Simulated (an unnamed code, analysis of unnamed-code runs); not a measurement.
**The hydrogen interstitial H_i (4-fold void) in YPO4 (I4_1/amd) at charge 0**

How does the lattice of YPO4 (I4_1/amd) respond to H_i (4-fold void) at charge 0, and which states lie at the filling edge? The model is a cell of 48 host atoms with 1 H put in.

Method: plane-wave PAW DFT, LDA; relaxation and single points of a defect supercell, in the unnamed code.

### Step 1. Set-up

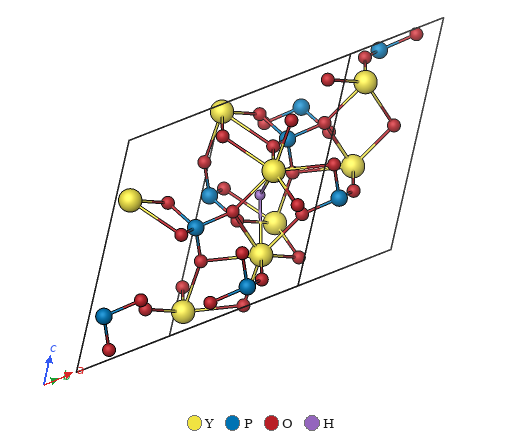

The starting structure, seen slightly off an axis (yttrium yellow, phosphorus blue, oxygen red, hydrogen purple).

The cell holds 49 atoms: 8 Y, 8 P, 32 O and 1 H. Cell: a = 9.052 Å, b = 9.052 Å, c = 9.634 Å, α = 57.9°, β = 57.9°, γ = 64.3°. It derives from YPO4 (space group I4_1/amd). Nearest the centre at fractional (0.839, 0.286, 0.911): H49 at 0.00 Å, O17 at 1.92 Å, O40 at 1.92 Å, O28 at 1.92 Å, O35 at 1.92 Å, Y8 at 2.29 Å, Y1 at 2.29 Å, O44 at 2.73 Å.

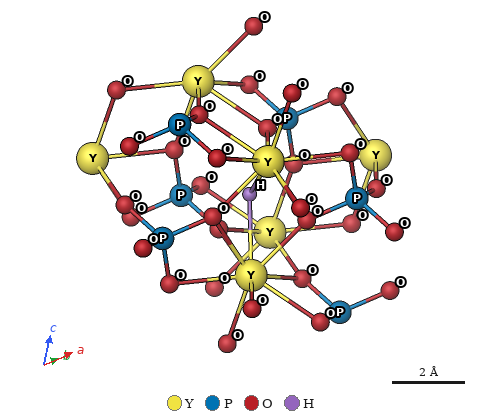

The atoms within 5 Å of the centre.

Coordinates:

```xyz
49
Lattice="0.0000 6.8120 5.9613 6.8120 0.0000 5.9613 6.8120 6.8120 0.0000" Properties=species:S:1:pos:R:3 pbc="T T T"
Y     0.0000    0.0000    0.0000
Y     3.4060    3.4060    2.9807
Y     6.8120    6.8120    5.9613
Y    10.2180   10.2180    8.9420
Y    10.2180    6.8120    4.4710
Y     6.8120    3.4060    7.4517
Y     3.4060    6.8120    4.4710
Y     6.8120   10.2180    7.4517
P     6.8120    3.4060    4.4710
P    10.2180    6.8120    7.4517
P     6.8120   10.2180    4.4710
P     3.4060    6.8120    7.4517
P     3.4060    3.4060    0.0000
P     6.8120    6.8120    2.9807
P     3.4060    3.4060    5.9613
P     6.8120    6.8120    8.9420
O     6.8120    5.6115    2.0204
O    10.2180    9.0175    5.0011
O     6.8120    5.6115    7.9817
O     3.4060    9.0175    5.0011
O    11.4185    6.8120    6.4914
O     1.2005    3.4060    3.5107
O     4.6065    6.8120    6.4914
O     8.0125   10.2180    9.4721
O     5.6115    3.4060    3.5107
O     9.0175    6.8120    6.4914
O    12.4235   10.2180    9.4721
O     2.2055    6.8120    6.4914
O    10.2180    4.6065    5.0011
O     6.8120    8.0125    2.0204
O     3.4060    4.6065    5.0011
O     6.8120    8.0125    7.9817
O     9.0175    3.4060    6.9216
O     5.6115    6.8120    3.9409
O     9.0175   10.2180    6.9216
O     5.6115    6.8120    9.9022
O     3.4060    1.2005    2.4506
O     6.8120    4.6065    5.4312
O    10.2180    8.0125    8.4119
O     6.8120   11.4185    5.4312
O     6.8120    2.2055    5.4312
O     3.4060    5.6115    2.4506
O     6.8120    9.0175    5.4312
O    10.2180   12.4235    8.4119
O     8.0125    6.8120    3.9409
O     4.6065    3.4060    6.9216
O     8.0125    6.8120    9.9022
O     4.6065   10.2180    6.9216
H     8.1507   11.9210    6.7065
```

Screening for the image-charge correction: ε∞ = (3.21, 3.21, 3.63), ε0 = (8.66, 8.66, 9.87), from a response run on this crystal (DFPT, PBEsol) at that run's own cell.

The cell's shortest repeat is 9.1 Å.

The total moment is held at 1 μB.

### Step 2. Relaxation, LDA

Each atom starts 0.03 Å or so off its site in a random direction: a symmetric start keeps its symmetry, and would miss off-centre moves and Jahn–Teller distortions. Forces are taken at the zone centre alone. The electron count is odd, so at least one spin is unpaired; this run locks the moment at 1 μB.

Contents of q0_M1.relax_smeared/input.yaml:

```yaml
crystal:
  lattice:
    - [0.0, 6.81200322, 5.96132021]
    - [6.81200322, 0.0, 5.96132021]
    - [6.81200322, 6.81200322, 0.0]
  atoms:
    - { symbol: "Y", position: [0.0, 0.0, 0.0] }
    - { symbol: "Y", position: [0.25, 0.25, 0.25] }
    - { symbol: "Y", position: [0.5, 0.5, 0.5] }
    - { symbol: "Y", position: [0.75, 0.75, 0.75] }
    - { symbol: "Y", position: [0.125, 0.625, 0.875] }
    - { symbol: "Y", position: [0.375, 0.875, 0.125] }
    - { symbol: "Y", position: [0.625, 0.125, 0.375] }
    - { symbol: "Y", position: [0.875, 0.375, 0.625] }
    - { symbol: P, position: [0.125, 0.625, 0.375] }
    - { symbol: P, position: [0.375, 0.875, 0.625] }
    - { symbol: P, position: [0.625, 0.125, 0.875] }
    - { symbol: P, position: [0.875, 0.375, 0.125] }
    - { symbol: P, position: [0.0, 0.0, 0.5] }
    - { symbol: P, position: [0.25, 0.25, 0.75] }
    - { symbol: P, position: [0.5, 0.5, 0.0] }
    - { symbol: P, position: [0.75, 0.75, 0.25] }
    - { symbol: O, position: [0.08134623, 0.25757404, 0.74242596] }
    - { symbol: O, position: [0.33134623, 0.50757404, 0.99242596] }
    - { symbol: O, position: [0.58134623, 0.75757404, 0.24242596] }
    - { symbol: O, position: [0.83134623, 0.00757404, 0.49242596] }
    - { symbol: O, position: [0.20634623, 0.88257404, 0.79365377] }
    - { symbol: O, position: [0.45634623, 0.13257404, 0.04365377] }
    - { symbol: O, position: [0.70634623, 0.38257404, 0.29365377] }
    - { symbol: O, position: [0.95634623, 0.63257404, 0.54365377] }
    - { symbol: O, position: [0.13257404, 0.45634623, 0.36742596] }
    - { symbol: O, position: [0.38257404, 0.70634623, 0.61742596] }
    - { symbol: O, position: [0.63257404, 0.95634623, 0.86742596] }
    - { symbol: O, position: [0.88257404, 0.20634623, 0.11742596] }
    - { symbol: O, position: [0.00757404, 0.83134623, 0.66865377] }
    - { symbol: O, position: [0.25757404, 0.08134623, 0.91865377] }
    - { symbol: O, position: [0.50757404, 0.33134623, 0.16865377] }
    - { symbol: O, position: [0.75757404, 0.58134623, 0.41865377] }
    - { symbol: O, position: [0.16865377, 0.99242596, 0.33134623] }
    - { symbol: O, position: [0.41865377, 0.24242596, 0.58134623] }
    - { symbol: O, position: [0.66865377, 0.49242596, 0.83134623] }
    - { symbol: O, position: [0.91865377, 0.74242596, 0.08134623] }
    - { symbol: O, position: [0.04365377, 0.36742596, 0.13257404] }
    - { symbol: O, position: [0.29365377, 0.61742596, 0.38257404] }
    - { symbol: O, position: [0.54365377, 0.86742596, 0.63257404] }
    - { symbol: O, position: [0.79365377, 0.11742596, 0.88257404] }
    - { symbol: O, position: [0.11742596, 0.79365377, 0.20634623] }
    - { symbol: O, position: [0.36742596, 0.04365377, 0.45634623] }
    - { symbol: O, position: [0.61742596, 0.29365377, 0.70634623] }
    - { symbol: O, position: [0.86742596, 0.54365377, 0.95634623] }
    - { symbol: O, position: [0.24242596, 0.41865377, 0.75757404] }
    - { symbol: O, position: [0.49242596, 0.66865377, 0.00757404] }
    - { symbol: O, position: [0.74242596, 0.91865377, 0.25757404] }
    - { symbol: O, position: [0.99242596, 0.16865377, 0.50757404] }
  supercell: [1, 1, 1]
  defects:
    - { interstitial: { symbol: H, position: [0.839241, 0.285759, 0.910759] } }
basis:
  ecutwfc: 420
  xc_grid: 2
hamiltonian:
  xc: lda
kpoints:
  mp_grid: { grid: [1, 1, 1] }
magnetization:
  spin_polarized: true
  initial_magnetization: 1
  spin_locking: { lock_magnetization: hard }
scf:
  occupations: { method: fermi_dirac, width: 0.01 }
  max_iter: 80
output:
  forces: true
  charged_corrections: { epsilon: [3.21, 3.21, 3.63], static_epsilon: [8.66, 8.66, 9.87] }
relax:
  f_tol: 0.01
  max_steps: 80
  random_displacement: { amplitude: 0.03, seed: 2760 }
checkpoint:
  write: "../q0_M1.relax_smeared.run"
  compress: false
  write_wavefunctions: true
  write_every: 100000
```

Launch:

```bash
dft run input.yaml --threads 4 --pin off --max-ram 7536MiB --backend cpu --events-out ev --progress --plain --runs-dir out
```

Numbers of over 12 decimals in the logs are rounded to 6 here.

What it wrote:

```text
[... repeated set-up lines and file paths are left out, and long positions are rounded to six places ...]
Engine: dft, aarch64-unknown-linux-gnu
Pseudopotentials: kind: paw
Pseudopotential: Y, paw, valence charge 11, recommended cutoff 420 eV (normal), Y.paw
Pseudopotential: P, paw, valence charge 5, recommended cutoff 420 eV (normal), P.paw
Pseudopotential: O, paw, valence charge 6, recommended cutoff 420 eV (normal), O.paw
Pseudopotential: H, paw, valence charge 1, recommended cutoff 420 eV (normal), H.paw
Functional definition: SPW92
  exchange = slater_x
  correlation = pw_c
Crystal: 49 atoms, lattice volume = 553.251 Å³
Basis set: ecut = 420 eV, 10759 PW (Γ), exchange–correlation on 128×128×144 points (8 copies of the dense FFT grid, shifted against one another)
Bands: 210, of which v1, the nominal top of the filled ones, is band 161 counted from 1 (160 counted from 0)
Symmetry: 1 space group operations
k-points: 1
Non-local potential: Y, projectors of the file, l = 0: 3, l = 1: 2, l = 2: 2, l = 3: 1
Non-local potential: P, projectors of the file, l = 0: 2, l = 1: 2, l = 2: 2
Non-local potential: O, projectors of the file, l = 0: 2, l = 1: 2, l = 2: 1
Non-local potential: H, projectors of the file, l = 0: 2, l = 1: 1
PAW form: soft (Blöchl's): semilocal exchange-correlation on the pseudo side does not see the compensation charge
PAW frozen core: Y, regenerated for the run's functional, and the local potential with it (the file was generated under x = pbe(κ = 0.804, μ = 0.219515), c = pbe(β = 0.066725))
PAW frozen core: P, regenerated for the run's functional, and the local potential with it (the file was generated under x = pbe(κ = 0.804, μ = 0.219515), c = pbe(β = 0.066725))
PAW frozen core: O, regenerated for the run's functional, and the local potential with it (the file was generated under x = pbe(κ = 0.804, μ = 0.219515), c = pbe(β = 0.066725))
PAW one-centre angular grid: Y, 590 points (default); XC on 64 Gauss nodes
PAW one-centre angular grid: P, 110 points (default); XC on 64 Gauss nodes
PAW one-centre angular grid: O, 110 points (default); XC on 64 Gauss nodes
PAW one-centre angular grid: H, 110 points (default); XC on 64 Gauss nodes
Initial density: superposition of atomic densities (chi_scale 0.1, normalization cell, long waves kept (reshape's long-wave potential 0.03 eV rms))
Starting moments: Σ|m| = 1 μB on 49 of 49 sites
Initial wavefunctions: pseudopotential atomic-orbital guess
Functional: x = slater, c = lda
SCF iter   1: F=—  HF=-53500.879972 eV  |F-HF|=—  |Δ(HF+E_count)|=         —  Δρ=4.17e-2 (↑4.17e-2 ↓4.10e-2)  dr2=8.90e1  dr2_m=1.90e-1  M=1.000 μB ∫|m|=1.021 μB  β_m=0.30  ethr=3.10e-3  ⟨swp⟩=6.0  Hψ=1704  notcnv=0  defer=18
preconditioner: auto → Resta (q_TF=auto, 2.492 Å⁻¹)  ε∞=4.1  [insulator: Δε(μ)=1.290 eV  Ē_g=15.783 eV  σ=0.010 eV  W_gap=1.00  n_scr=152 (ndim 8)  ℏωp=27.6 eV  f_vac=0.000  D(μ)=0.00/eV (n_scr^D=0)  ε∞_Penn≈4.1]
spin=Collinear: Resta preconditioning applied to the charge; magnetization (m = ρ↑ − ρ↓) channel mixes plain (no charge-response kernel on spin).
SCF iter   2: F=—  HF=-53545.549991 eV  |F-HF|=—  |Δ(HF+E_count)|=    4.47e1  Δρ=2.80e-2 (↑2.80e-2 ↓2.76e-2)  dr2=3.16e1  dr2_m=1.23e-1  M=1.000 μB ∫|m|=1.029 μB  β_m=0.52  ethr=3.10e-3  ⟨swp⟩=3.0  Hψ=696  notcnv=0  defer=88
SCF iter   3: F=—  HF=-53617.655013 eV  |F-HF|=—  |Δ(HF+E_count)|=    7.21e1  Δρ=9.46e-3 (↑9.24e-3 ↓9.46e-3)  dr2=1.30e0  dr2_m=3.19e-2  M=1.000 μB ∫|m|=1.040 μB  β_m=0.65  ethr=3.10e-3  ⟨swp⟩=5.0  Hψ=776  notcnv=0  defer=88
SCF iter   4: F=—  HF=-53623.060559 eV  |F-HF|=—  |Δ(HF+E_count)|=    5.41e0  Δρ=3.90e-3 (↑3.67e-3 ↓3.90e-3)  dr2=3.91e-1  dr2_m=5.76e-3  M=1.000 μB ∫|m|=1.037 μB  β_m=0.71  ethr=4.05e-4  ⟨swp⟩=5.0  Hψ=637  notcnv=0  defer=86
SCF iter   5: F=—  HF=-53623.356143 eV  |F-HF|=—  |Δ(HF+E_count)|=   2.96e-1  Δρ=9.09e-4 (↑9.09e-4 ↓8.92e-4)  dr2=1.77e-2  dr2_m=1.26e-4  M=1.000 μB ∫|m|=1.034 μB  β_m=0.85  ethr=1.22e-4  ⟨swp⟩=3.0  Hψ=639  notcnv=0  defer=86
SCF iter   6: F=—  HF=-53623.371209 eV  |F-HF|=—  |Δ(HF+E_count)|=         —  Δρ=2.99e-4 (↑2.99e-4 ↓2.95e-4)  dr2=1.22e-3  dr2_m=6.53e-7  M=1.000 μB ∫|m|=1.032 μB  β_m=0.85  ethr=5.52e-6  ⟨swp⟩=3.0  Hψ=670  notcnv=0  defer=86
Mixer restart at iter 6: flushing history
SCF iter   7: F=—  HF=-53623.371855 eV  |F-HF|=—  |Δ(HF+E_count)|=   6.46e-4  Δρ=1.74e-4 (↑1.74e-4 ↓1.73e-4)  dr2=4.43e-4  dr2_m=1.79e-7  M=1.000 μB ∫|m|=1.032 μB  β_m=0.72  ethr=3.79e-7  ⟨swp⟩=2.0  Hψ=736  notcnv=0  defer=86
SCF iter   8: F=—  HF=-53623.371870 eV  |F-HF|=—  |Δ(HF+E_count)|=   1.56e-5  Δρ=3.81e-5 (↑3.80e-5 ↓3.81e-5)  dr2=3.19e-5  dr2_m=5.78e-8  M=1.000 μB ∫|m|=1.032 μB  β_m=0.86  ethr=1.38e-7  ⟨swp⟩=2.0  Hψ=660  notcnv=0  defer=86
SCF iter   9: F=—  HF=-53623.371887 eV  |F-HF|=—  |Δ(HF+E_count)|=   1.64e-5  Δρ=8.39e-6 (↑8.39e-6 ↓8.33e-6)  dr2=2.01e-6  dr2_m=8.79e-10  M=1.000 μB ∫|m|=1.032 μB  β_m=0.93  ethr=9.94e-9  ⟨swp⟩=2.5  Hψ=707  notcnv=0  defer=86
SCF iter  10: F=-53623.371887 eV  HF=-53623.371887 eV  |F-HF|=5.16e-7  |Δ(HF+E_count)|=   3.62e-7  Δρ=6.19e-6 (↑6.19e-6 ↓6.12e-6)  dr2=6.24e-7  dr2_m=2.48e-10  M=1.000 μB ∫|m|=1.032 μB  ethr=6.25e-10  ⟨swp⟩=2.0  Hψ=1392  notcnv=0
SCF 1 converged in 10 iterations: F = -53623.371887 eV  dr2 = 6.24e-7
  greatest PAW one-centre occupation: 0.993 electrons in one spin orbital (limit 2), on the Y atom at site 7 (counted from 0), in its partial waves of l = 0
relax step   1: F+E_penalty+E_count = -53623.37188659 eV  Δ(F+E_penalty+E_count) = +0.000e0 eV  max|allowed force component| = 2.724e0 eV/Å  Δτ_max = 0.0000 Å  (10 SCF iters, dr2 threshold 2.50e-6 eV, accepted)
[... the SCF cycles and remarks between the steps are left out from here to the last step ...]
relax step   2: F+E_penalty+E_count = -53623.95938261 eV  Δ(F+E_penalty+E_count) = -5.875e-1 eV  max|allowed force component| = 1.543e0 eV/Å  Δτ_max = 0.1263 Å  (5 SCF iters, dr2 threshold 1.00e-4 eV, accepted)
relax step   3: F+E_penalty+E_count = -53624.23306482 eV  Δ(F+E_penalty+E_count) = -2.737e-1 eV  max|allowed force component| = 2.093e-1 eV/Å  Δτ_max = 0.0824 Å  (5 SCF iters, dr2 threshold 1.00e-4 eV, accepted)
relax step   4: F+E_penalty+E_count = -53624.24014217 eV  Δ(F+E_penalty+E_count) = -7.077e-3 eV  max|allowed force component| = 9.151e-2 eV/Å  Δτ_max = 0.0722 Å  (6 SCF iters, dr2 threshold 2.74e-6 eV, accepted)
relax step   5: F+E_penalty+E_count = -53624.24307674 eV  Δ(F+E_penalty+E_count) = -2.935e-3 eV  max|allowed force component| = 4.332e-2 eV/Å  Δτ_max = 0.0540 Å  (6 SCF iters, dr2 threshold 5.23e-7 eV, accepted)
relax step   6: F+E_penalty+E_count = -53624.24382818 eV  Δ(F+E_penalty+E_count) = -7.514e-4 eV  max|allowed force component| = 7.425e-3 eV/Å  Δτ_max = 0.0141 Å  (5 SCF iters, dr2 threshold 3.59e-7 eV, accepted)
iter 1 solved again at ethr=1.50e-11 eV; its pass at ethr=3.10e-3 eV (dr2=4.82e-8 eV) is discarded
SCF iter   1: F=—  HF=-53624.243828 eV  |F-HF|=—  |Δ(HF+E_count)|=         —  Δρ=1.69e-6 (↑1.41e-6 ↓1.69e-6)  dr2=4.80e-8  dr2_m=2.07e-9  M=1.000 μB ∫|m|=1.032 μB  β_m=0.65  ethr=1.50e-11  ⟨swp⟩=1.0  Hψ=1170  notcnv=0  defer=88
SCF iter   2: F=-53624.243828 eV  HF=-53624.243828 eV  |F-HF|=8.22e-10  |Δ(HF+E_count)|=   1.10e-8  Δρ=8.30e-7 (↑7.13e-7 ↓8.30e-7)  dr2=1.40e-8  dr2_m=4.40e-10  M=1.000 μB ∫|m|=1.032 μB  ethr=1.50e-11  ⟨swp⟩=1.5  Hψ=1041  notcnv=0
SCF 7 converged in 2 iterations: F = -53624.243828 eV  dr2 = 1.40e-8
relax step   7: F+E_penalty+E_count = -53624.24382819 eV  Δ(F+E_penalty+E_count) = -8.215e-9 eV  max|allowed force component| = 7.426e-3 eV/Å  Δτ_max = 0.0000 Å  (2 SCF iters, accepted)
NSCF: frozen V_eff on 1 k-points
the band table was solved once a step of the walk had ended and its energy, with any forces and stress, was formed, with the checks that follow a solve (1988 applications of the Hamiltonian). They found nothing against the state; [...]
SCF converged after 2 iterations
Magnetization: 1.0000 μB (161.0000 up, 160.0000 down)
Absolute magnetization: 1.0331 μB (∫|ρ↑−ρ↓|, with the PAW one-centre terms)
Spin contamination: 0.0018 ħ² per cell (⟨S²⟩ above its minimum at these occupations)
Per-site moments (μB) at R_I (Å): [(0.00772757, 0.934793), (0.000125553, 0.931638), (0.000112569, 0.933438), [... 46 left out ...]
Free energy (F): -53624.243828 eV
Harris-Foulkes:  -53624.243828 eV  (|F-HF|=8.22e-10)
Internal energy: -53624.243828 eV  (E = F + TS)
E sigma→0 (E₀):  -53624.243828 eV
Fermi energy:    9.836049 (↑ 11.004334, ↓ 8.755095) eV
--- Per-component energies (eV) ---
  E_band       = -1117.642932
  E_kinetic    = 8775.344063
  E_local      = -16633.243625  (includes V_loc(G=0)·N_el)
  E_nonlocal   = 2286.469843
  E_hartree    = 5652.275190
  E_xc         = -4236.513819
  E_vxc        = -5129.081264  (∫ρ·V_xc dr)
  E_paw        = -30844.775054  (= ΣΔE_a)
  E_vpaw       = -1721.764511  (= ΣTr[D̂ρ^β])
  E_aug_tail   = 0.081338  (compensation charges beyond the density's cutoff)
  E_ewald      = -18630.558749
  E_core_change = 6.676986  (= ΣΔE_core)
  E_smearing   = -0.000000  (= −TS)
  E_closure    = -0.000000  (closes the sum)
  Σ components = -53624.243828   (vs F -53624.243828, Δ=0.00e0)
--- Forces (eV/Å), atoms counted from 1 ---
  atom   1  Y     -0.00027067     0.00152057    -0.00183658
  atom   2  Y      0.00135468     0.00059836     0.00035992
  [... 5 atoms left out ...]
  atom   8  Y     -0.00081830    -0.00019605     0.00034887
  [... 3 atoms left out ...]
  atom  12  P      0.00086847     0.00055512     0.00021911
  [... 4 atoms left out ...]
  atom  17  O     -0.00272110     0.00158573     0.00045545
  [... 10 atoms left out ...]
  atom  28  O      0.00023394    -0.00223383     0.00198753
  [... 2 atoms left out ...]
  atom  31  O     -0.00308965    -0.00202611     0.00351701
  [... 3 atoms left out ...]
  atom  35  O     -0.00239334     0.00310008     0.00122721
  [... 4 atoms left out ...]
  atom  40  O     -0.00165738    -0.00338338     0.00038344
  [... 3 atoms left out ...]
  atom  44  O     -0.00165278     0.00239151    -0.00221668
  [... 4 atoms left out ...]
  atom  49  H     -0.00282728     0.00103311     0.00033720
  max |Σ_I F_I| component: 5.34e-5 eV/Å
--- Band table (eV) ---
  k-point 0 ↑: bands = ["-32.4987", "-32.4844", "-32.4803", "-32.4747", [... 202 left out ...] "16.5804", "16.6802", "16.8159", "16.8647"]
  k-point 0 ↓: bands = ["-32.4949", "-32.4804", "-32.4773", "-32.4702", [... 202 left out ...] "16.5918", "16.7049", "16.8252", "16.8768"]
--- Relaxed structure (7 steps of the walk, 7 accepted, 0 SCFs on fresh bases) ---
  F+E_penalty+E_count = -53624.24382819 eV   max|allowed force component| = 7.426e-3 eV/Å
  atoms:
    - { symbol: Y, position: [-0.000331, 0.001410, -0.002225] }
    - { symbol: Y, position: [0.250955, 0.248906, 0.250386] }
    [... 5 atoms left out ...]
    - { symbol: Y, position: [0.875665, 0.372588, 0.626347] }
    [... 3 atoms left out ...]
    - { symbol: P, position: [0.877026, 0.373909, 0.128726] }
    [... 4 atoms left out ...]
    - { symbol: O, position: [0.094189, 0.251440, 0.730712] }
    [... 10 atoms left out ...]
    - { symbol: O, position: [0.892507, 0.197267, 0.129474] }
    [... 2 atoms left out ...]
    - { symbol: O, position: [0.511472, 0.331847, 0.163126] }
    [... 3 atoms left out ...]
    - { symbol: O, position: [0.655841, 0.503752, 0.822716] }
    [... 4 atoms left out ...]
    - { symbol: O, position: [0.798616, 0.104815, 0.875874] }
    [... 3 atoms left out ...]
    - { symbol: O, position: [0.868220, 0.537707, 0.957117] }
    [... 4 atoms left out ...]
    - { symbol: H, position: [0.824226, 0.297074, 0.925907] }
```

The job ended after 41 s (4 threads of Arm Neoverse V1, shared host; peak memory 1 GiB).

Step by step:

```csv
step,energy less that of the first step (eV),largest force component (eV/Å)
1,0.0000,2.7243
2,-0.5875,1.5434
3,-0.8612,0.2093
4,-0.8683,0.0915
5,-0.8712,0.0433
6,-0.8719,0.0074
7,-0.8719,0.0074
```

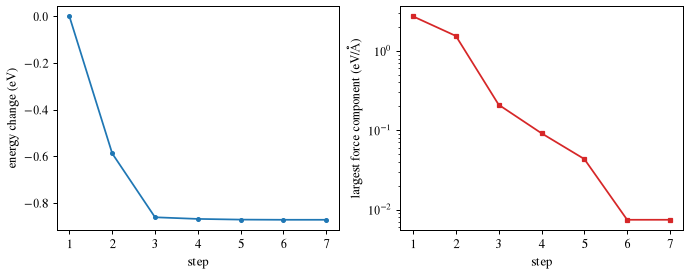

Energy and largest force along the relaxation.

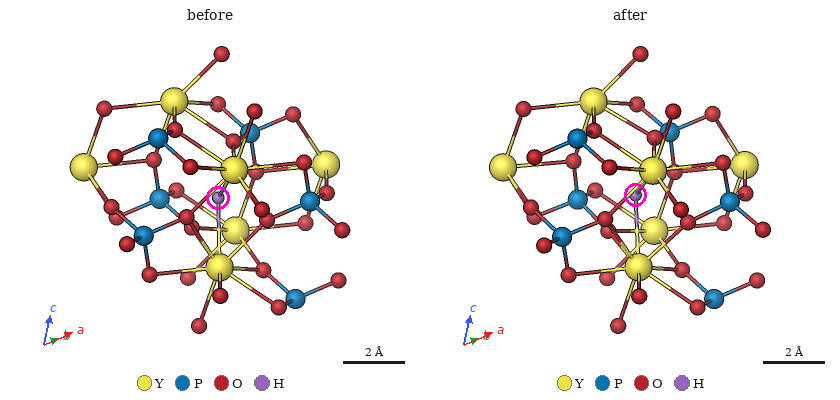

Before and after: the atoms that start within 5 Å of the centre. H49, which moves most, is ringed if it is among them.

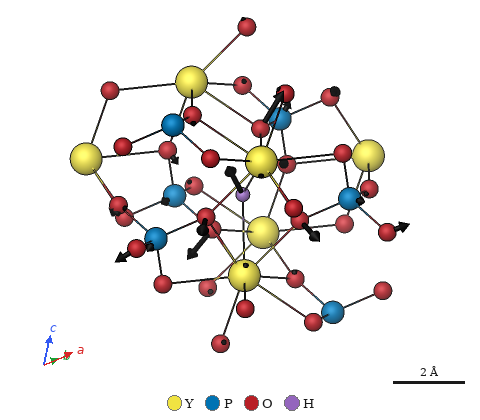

Displacements in the relaxation from the typed sites near the centre, exaggerated, the mean shift taken out; the longest in the cell stands for 0.18 Å.

The atoms that moved most (Å, from the sites as typed, ahead of the random displacement, the mean shift of all atoms taken out):

```csv
atom,dx,dy,dz,length
H49,0.183,0.002,-0.020,0.184
O28,0.023,0.151,0.007,0.153
O35,0.021,-0.145,-0.006,0.147
O40,-0.129,-0.011,-0.043,0.136
O17,-0.119,0.009,0.042,0.127
O27,-0.013,-0.059,-0.041,0.073
O34,-0.011,0.054,0.040,0.068
O37,0.050,0.014,0.032,0.061
```

The largest force component ends at 0.0074 eV/Å, within the tolerance of 0.01 eV/Å. The energy fell by 0.87 eV, counted from the randomly displaced start.

Neighbours of H49 at the end:

```csv
atom,distance (Å)
O28,1.991
O35,1.993
O40,2.163
O17,2.177
Y1,2.382
Y8,2.400
O31,2.538
O44,2.563
```

(Part 1 of 2 ends here.)

[Logs are printed without paths, hosts, clocks, repeated set-up lines and the standing remarks that a program may print on its own settings, such as how far it seeks lower states.]

[Hosts, paths, dates, database ids (printed as entryN), source tags and the programs' standing remarks are cut or masked in the printed files.]

[A defect's name tells the site on which it was built; relaxed atoms can leave that site.]

[For some hosts the program warned that the k-mesh of the response run may be too coarse for force constants and the static dielectric constant; such warnings are not shown here.]
